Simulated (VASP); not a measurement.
## B2Ru: structure and properties in VASP

What structure and properties does r2SCAN give B2Ru, and how near are they to the measured ones? The steps: full relaxation (r2SCAN), single point with fields (r2SCAN), bands along the symmetry lines (r2SCAN), density of states (r2SCAN), vibrations at Γ (r2SCAN), electric field gradients (r2SCAN) and a single point (r2SCAN), changed input. The start is a cell from a database of measured crystal structures.

Program: VASP 6.6.1. Level of theory: r2SCAN; plane waves and PAW (B, Ru_pv). Results are calculated unless marked as measured.

**Measured values to reproduce.**

“Superconducting and normal state properties of the layered boride OsB2” (2006, arxiv:cond-mat/0612605) reports for RuB2, orthorhombic, by powder XRD, Rietveld (polycrystalline powder): lattice constant a 4.6457 ± 0.0005 Å; lattice constant b 2.8657 ± 0.0003 Å; lattice constant c 4.0462 ± 0.0004 Å.

## Step 1: The starting structure

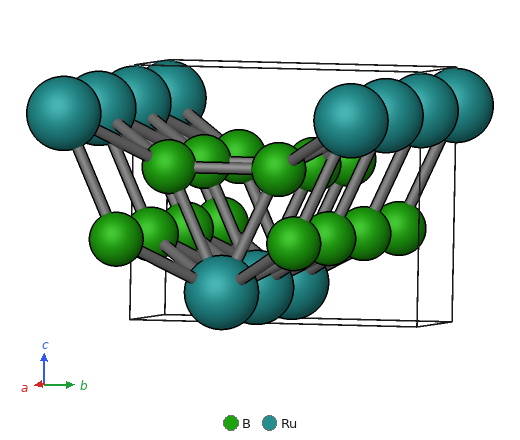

Start, viewed slightly off an axis; boron green, ruthenium teal. 3×1×1 cells are drawn. Some periodic images of atoms are drawn too.

Coordinates:

```
B Ru
1.0
     2.86500    0.00000    0.00000
     0.00000    4.64500    0.00000
     0.00000    0.00000    4.04500
B Ru
4 2
Direct
  0.00000 0.80900 0.36100
  0.00000 0.19100 0.36100
  0.50000 0.30900 0.63900
  0.50000 0.69100 0.63900
  0.00000 0.00000 0.84920
  0.50000 0.50000 0.15080
```

## Step 2: Full relaxation (r2SCAN)

Properties are meant for the cell that this level of theory prefers, so cell and atoms are relaxed first (ISIF = 3) until forces and stress are small; EDIFFG sets the threshold. r2SCAN adds the kinetic-energy density, costs more than a GGA and is run with LASPH.

INCAR

```
SYSTEM = B2Ru
PREC = Accurate
ENCUT = 420
EDIFF = 1E-06
NELM = 100
ISMEAR = 0
SIGMA = 0.05
LREAL = .FALSE.
ALGO = Normal
METAGGA = R2SCAN
LASPH = .TRUE.
NBANDS = 26
LORBIT = 11
LWAVE = .FALSE.
LCHARG = .FALSE.
KPAR = 4
IBRION = 2
NSW = 60
ISIF = 3
EDIFFG = -0.01
```

POSCAR

```
B2Ru
1.0
    2.8650000000      0.0000000000      0.0000000000
    0.0000000000      4.6450000000      0.0000000000
    0.0000000000      0.0000000000      4.0450000000
B Ru
4 2
Direct
    0.0000000000      0.8090000000      0.3610000000
    0.0000000000      0.1910000000      0.3610000000
    0.5000000000      0.3090000000      0.6390000000
    0.5000000000      0.6910000000      0.6390000000
    0.0000000000      0.0000000000      0.8492000000
    0.5000000000      0.5000000000      0.1508000000
```

KPOINTS

```
Automatic mesh
0
Gamma
8 5 6
0 0 0
```

Potentials, in the order of the species: B and Ru_pv (PBE family, release 64).

The run is started by

```
$ mpirun -np 4 vasp_std
```

What it wrote:

```text
[banner, memory and clock lines left out]
running    4 mpi-ranks, on    1 nodes
 distrk:  each k-point on    1 cores,    4 groups
 distr:  one band on    1 cores,    1 groups

 POSCAR found type information on POSCAR B Ru
 POSCAR found :  2 types and       6 ions
|                                                                             |
|               ----> ADVICE to this user running VASP <----                  |
|                                                                             |
|     You enforced a specific xc type in the INCAR file but a different       |
|     [... a line on the potential file left out ...]
|     I HOPE YOU KNOW WHAT YOU ARE DOING!                                     |
|                                                                             |

 LDA part: xc-table for (None), standard interpolation
 POSCAR, INCAR and KPOINTS ok, starting setup
 FFT: planning ... GRIDC
 FFT: planning ... GRID_SOFT
 FFT: planning ... GRID
 WAVECAR not read
 entering main loop
       N       E                     dE             d eps       ncg     rms          rms(c)
DAV:   1     0.269075764405E+03    0.26908E+03   -0.20414E+04  3128   0.138E+03
DAV:   2    -0.845813284007E+02   -0.35366E+03   -0.34648E+03  3306   0.420E+02
DAV:   3    -0.981200218122E+02   -0.13539E+02   -0.13318E+02  3820   0.780E+01
DAV:   4    -0.983050984614E+02   -0.18508E+00   -0.18468E+00  3858   0.861E+00
DAV:   5    -0.983085259519E+02   -0.34275E-02   -0.34269E-02  3900   0.114E+00    0.403E+01
DAV:   6    -0.836095980880E+02    0.14699E+02   -0.55253E+01  3380   0.616E+01    0.935E+00
DAV:   7    -0.820133193182E+02    0.15963E+01   -0.11509E+01  3336   0.270E+01    0.518E+00
DAV:   8    -0.820578623330E+02   -0.44543E-01   -0.30040E-01  3500   0.369E+00    0.239E+00
DAV:   9    -0.820573054928E+02    0.55684E-03   -0.54398E-02  3650   0.170E+00    0.286E-01
DAV:  10    -0.820562043342E+02    0.11012E-02   -0.94870E-03  3548   0.730E-01    0.123E-01
DAV:  11    -0.820561607409E+02    0.43593E-04   -0.79440E-04  3590   0.245E-01    0.362E-02
DAV:  12    -0.820561669940E+02   -0.62531E-05   -0.46474E-05  4176   0.488E-02    0.105E-02
DAV:  13    -0.820561679939E+02   -0.99989E-06   -0.49906E-06  3384   0.151E-02
   1 F= -.82056168E+02 E0= -.82055270E+02  d E =-.820562E+02
 curvature:   0.00 expect dE= 0.000E+00 dE for cont linesearch  0.000E+00
 trial: gam= 0.00000 g(F)=  0.701E-01 g(S)=  0.434E-02 ort = 0.000E+00 (trialstep = 0.100E+01)
 search vector abs. value=  0.744E-01
 bond charge predicted
       N       E                     dE             d eps       ncg     rms          rms(c)
DAV:   1    -0.820272868257E+02    0.28880E-01   -0.10493E+01  3220   0.415E+01    0.153E+00
DAV:   2    -0.820826830545E+02   -0.55396E-01   -0.66027E-01  3258   0.727E+00    0.583E-01
DAV:   3    -0.820776817813E+02    0.50013E-02   -0.20425E-02  3610   0.112E+00    0.391E-01
DAV:   4    -0.820760353716E+02    0.16464E-02   -0.96445E-03  3752   0.631E-01    0.952E-02
DAV:   5    -0.820760532977E+02   -0.17926E-04   -0.85861E-04  3484   0.183E-01    0.520E-02
DAV:   6    -0.820760849233E+02   -0.31626E-04   -0.60104E-05  4336   0.579E-02    0.149E-02
DAV:   7    -0.820760878893E+02   -0.29660E-05   -0.52662E-06  3674   0.162E-02    0.569E-03
DAV:   8    -0.820760879231E+02   -0.33797E-07   -0.61049E-07  1748   0.642E-03
   2 F= -.82076088E+02 E0= -.82075306E+02  d E =-.199199E-01
[...]
3 F= -.82081327E+02 E0= -.82080475E+02  d E =-.251587E-01
[...]
4 F= -.82083741E+02 E0= -.82083011E+02  d E =-.241432E-02
[...]
5 F= -.82084362E+02 E0= -.82083574E+02  d E =-.303550E-02
[...]
6 F= -.82086459E+02 E0= -.82085826E+02  d E =-.209647E-02
[...]
7 F= -.82086496E+02 E0= -.82085881E+02  d E =-.213415E-02
 curvature:  -0.77 expect dE=-0.177E-03 dE for cont linesearch -0.904E-07
 trial: gam= 0.01828 g(F)=  0.178E-03 g(S)=  0.519E-04 ort = 0.272E-04 (trialstep = 0.903E+00)
 search vector abs. value=  0.233E-03
 bond charge predicted
       N       E                     dE             d eps       ncg     rms          rms(c)
DAV:   1    -0.820867853354E+02   -0.28925E-03   -0.13796E-02  3132   0.820E-01    0.963E-02
DAV:   2    -0.820866314034E+02    0.15393E-03   -0.39683E-04  3440   0.155E-01    0.376E-02
DAV:   3    -0.820865962956E+02    0.35108E-04   -0.99315E-05  3562   0.588E-02    0.134E-02
DAV:   4    -0.820865941456E+02    0.21500E-05   -0.22916E-05  4212   0.358E-02    0.108E-02
DAV:   5    -0.820865940135E+02    0.13215E-06   -0.81513E-07  1750   0.770E-03
   8 F= -.82086594E+02 E0= -.82085984E+02  d E =-.976319E-04
 trial-energy change:   -0.000098  1 .order   -0.000100   -0.000208    0.000008
 step:   0.8687(harm=  0.8687)  dis= 0.00109  next Energy=   -82.086597 (dE=-0.100E-03)
 reached required accuracy - stopping structural energy minimisation
```

Run time: 2.8 min. Hardware: 4 MPI ranks of Intel Xeon 6975P-C (Granite Rapids), shared host; peak memory 0.73 GiB; 11 min of CPU time.

Lines that name or quote the potential files are left out of all logs, and their timing lines are given in words.

From OUTCAR (step 2):

```text
ion  position               nearest neighbor table
   1  0.000  0.809  0.361-   2 1.77   4 1.90   4 1.90   5 2.16   6 2.20   6 2.20   5 2.25
   2  0.000  0.191  0.361-   1 1.77   3 1.90   3 1.90   5 2.16   6 2.20   6 2.20   5 2.25
   3  0.500  0.309  0.639-   4 1.77   2 1.90   2 1.90   6 2.16   5 2.20   5 2.20   6 2.25
   4  0.500  0.691  0.639-   3 1.77   1 1.90   1 1.90   6 2.16   5 2.20   5 2.20   6 2.25
   5  0.000  0.000  0.849-   1 2.16   2 2.16   3 2.20   4 2.20   3 2.20   4 2.20   1 2.25   2 2.25
                             6 2.99   6 2.99   6 2.99   6 2.99
   6  0.500  0.500  0.151-   3 2.16   4 2.16   1 2.20   2 2.20   1 2.20   2 2.20   3 2.25   4 2.25
                             5 2.99   5 2.99   5 2.99   5 2.99

  LATTYP: Found a simple orthorhombic cell.
 ALAT       =     2.8650000000
 B/A-ratio  =     1.4118673647
 C/A-ratio  =     1.6212914485

 Subroutine GETGRP returns: Found  8 space group operations
 (whereof  4 operations were pure point group operations)

The static configuration has the point symmetry C_2v.
 The point group associated with its full space group is D_2h.

 Found     60 irreducible k-points:

   k-points           NKPTS =     60   k-points in BZ     NKDIM =     60   number of bands    NBANDS=     26

   dimension x,y,z NGX =    20 NGY =   32 NGZ =   28
   dimension x,y,z NGXF=    40 NGYF=   64 NGZF=   56

   ENCUT  =  420.0 eV  30.87 Ry    5.56 a.u.   4.79  7.76  6.76*2*pi/ulx,y,z

   NELECT =      40.0000    total number of electrons

 k-points in reciprocal lattice and weights: Automatic mesh
   0.00000000  0.00000000  0.00000000       0.004
   0.12500000  0.00000000  0.00000000       0.008
   0.25000000  0.00000000  0.00000000       0.008
   0.37500000  0.00000000  0.00000000       0.008
   0.50000000  0.00000000  0.00000000       0.004
   0.00000000  0.20000000  0.00000000       0.008
   0.12500000  0.20000000  0.00000000       0.017
   0.25000000  0.20000000  0.00000000       0.017
   0.37500000  0.20000000  0.00000000       0.017
[...]
0.37500000  0.40000000  0.50000000       0.017
   0.50000000  0.40000000  0.50000000       0.008

 average (electrostatic) potential at core
       1 -23.9063       2 -23.9063       3 -23.9063       4 -23.9063       5 -75.0817
       6 -75.0817

 E-fermi :  10.6436

 k-point     1 :       0.0000    0.0000    0.0000
  band No.  band energies     occupation
    ...
     17       7.4503      2.00000
     18       8.2842      2.00000
     19       8.6233      2.00000
     20       9.3087      2.00000
     21      10.5959      1.82308
     22      12.4966      0.00000
     23      14.9308      0.00000
     24      14.9740      0.00000
     25      15.0389      0.00000
     26      15.8295      0.00000

 k-point     2 :       0.1250    0.0000    0.0000
  band No.  band energies     occupation
    ...
     16       6.5535      2.00000
     17       7.1312      2.00000
     18       8.1685      2.00000
     19       8.6550      2.00000
     20       9.7761      2.00000
     21      10.7820      0.00009
     22      12.4293      0.00000
     23      14.3899      0.00000
     24      14.8471      0.00000
     25      15.3288      0.00000
    ...

 k-point     3 :       0.2500    0.0000    0.0000
  band No.  band energies     occupation
    ...
     15       5.8297      2.00000
     16       5.9066      2.00000
     17       6.9666      2.00000
     18       7.7552      2.00000
     19       9.1097      2.00000
     20      10.6932      0.16135
     21      11.2255      0.00000
     22      12.1839      0.00000
     23      13.5798      0.00000
     24      14.4067      0.00000
    ...

  Total       -0.0275340     -0.0150187      0.0277757      0.0000000      0.0000000      0.0000000
  in kB       -0.8192202     -0.4468514      0.8264107      0.0000000      0.0000000      0.0000000
  external PRESSURE =      -0.1465537 kB  Pullay stress =       0.0000000 kB

  energy-cutoff  :      420.00
  volume of cell :       53.85
      direct lattice vectors                 reciprocal lattice vectors
     2.874861709  0.000000000  0.000000000     0.347842819  0.000000000  0.000000000
     0.000000000  4.641475452  0.000000000     0.000000000  0.215448732  0.000000000
     0.000000000  0.000000000  4.035589447     0.000000000  0.000000000  0.247795276

 POSITION                                       TOTAL-FORCE (eV/Angst)
 -----------------------------------------------------------------------------------
      0.00000      3.72849      1.46385        -0.000000     -0.003004      0.004608
      2.87486      0.91298      1.46385        -0.000000      0.003004      0.004608
      1.43743      1.40775      2.57174         0.000000     -0.003004     -0.004608
      1.43743      3.23372      2.57174        -0.000000      0.003004     -0.004608
      0.00000      4.64148      3.41899        -0.000000      0.000000      0.009291
      1.43743      2.32074      0.61660        -0.000000      0.000000     -0.009291
 -----------------------------------------------------------------------------------
    total drift:                               -0.000000      0.000000      0.000000

  FREE ENERGIE OF THE ION-ELECTRON SYSTEM (eV)
  ---------------------------------------------------
  free  energy   TOTEN  =       -82.0865940135 eV

  energy  without entropy=      -82.0853741686  energy(sigma->0) =      -82.08598409

 reached required accuracy - stopping structural energy minimisation

 total charge
# of ion       s       p       d       tot
------------------------------------------
    1        0.700   1.191   0.000   1.891
    2        0.700   1.191   0.000   1.891
    3        0.700   1.191   0.000   1.891
    4        0.700   1.191   0.000   1.891
    5        0.380   6.408   6.127  12.914
    6        0.380   6.408   6.127  12.914
--------------------------------------------------
tot          3.558  17.582  12.253  33.393

[... 3 further parts left out ...]
```

CONTCAR:

```
B2Ru
   1.00000000000000
     2.8748617088276025    0.0000000000000000    0.0000000000000000
     0.0000000000000000    4.6414754519756691    0.0000000000000000
     0.0000000000000000    0.0000000000000000    4.0355894467837636
  B               Ru
     4     2
Direct
     0.0000000000000000    0.8032985580327081    0.3627339117213052
     1.0000000000000000    0.1967014419672919    0.3627339117213052
     0.5000000000000000    0.3032985580327081    0.6372660882786949
     0.5000000000000000    0.6967014419672919    0.6372660882786949
     0.0000000000000000    1.0000000000000000    0.8472097112836815
     0.5000000000000000    0.5000000000000000    0.1527902887163184
```

The k-mesh is coarse for a metal. The PAW data sets were made with PBE, which is usual practice but a small mismatch for other functionals. The run keeps the 8 symmetry operations of its start, so it cannot find a distortion of lower symmetry.

Step by step:

```tsv
step	energy less that of the first step (eV)	largest force (eV/Å)	pressure (GPa)	volume (Å³)
1	0.0000	0.5117	-0.55	53.83
2	-0.0199	0.4454	2.08	53.59
3	-0.0252	0.1578	1.14	53.67
4	-0.0276	0.0271	-1.60	54.10
5	-0.0282	0.0361	-0.77	53.96
6	-0.0303	0.0258	-0.05	53.85
7	-0.0303	0.0304	0.05	53.83
8	-0.0304	0.0093	-0.01	53.85
```

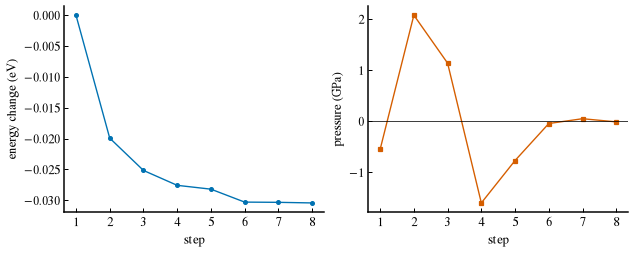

Energy and pressure along the relaxation.

```tsv
conventional cell, symmetrised	before	after	change
a (Å)	2.865	2.875	+0.3 %
b (Å)	4.645	4.641	-0.1 %
c (Å)	4.045	4.036	-0.2 %
volume (Å³/atom)	8.97	8.97	+0.0 %
```

The atoms that moved most (Å, as changes of fractional coordinates times the final cell):

```tsv
atom	dx	dy	dz	length
B4	0.000	0.026	-0.007	0.027
B1	0.000	-0.026	0.007	0.027
B3	0.000	-0.026	-0.007	0.027
B2	0.000	0.026	0.007	0.027
Ru6	0.000	0.000	0.008	0.008
Ru5	0.000	0.000	-0.008	0.008
```

The relaxed structure:

```xyz
6
Lattice="2.8749 0.0000 0.0000 0.0000 4.6415 0.0000 0.0000 0.0000 4.0356" Properties=species:S:1:pos:R:3 pbc="T T T"
B     0.0000    3.7285    1.4638
B     0.0000    0.9130    1.4638
B     1.4374    1.4078    2.5717
B     1.4374    3.2337    2.5717
Ru    0.0000    0.0000    3.4190
Ru    1.4374    2.3207    0.6166
```

Numbers from this step:

- electrons: 40
- bands: 26
- irreducible k-points: 60
- symmetry operations: 8
- free energy (TOTEN): -82.0866 eV
- energy at zero smearing: -82.0860 eV
- Fermi energy: 10.64 eV
- pressure: -0.01466 GPa
- metallic: yes
- SCF cycles over all ionic steps: 60

It ends with a largest force of 0.009 eV/Å and a pressure of -0.01 GPa. The volume lies +0.0 % from that of the database's start.

[end of part 1 of 5]

[Lines on the potential files, build, host, timing and source positions are cut from VASP's logs without a mark.]

[Logs are printed without paths, hosts, clocks, repeated set-up lines and the standing remarks that a program may print on its own settings, such as how far it seeks lower states.]

[Hosts, paths, dates, database ids (printed as entryN), source tags and the programs' standing remarks are cut or masked in the printed files.]

[A measured line is paired with the nearest computed mode of its activity, which favours agreement.]

[In band tables of VASP the shares of atoms and orbitals are scaled to a sum of 1 inside the atoms' spheres.]
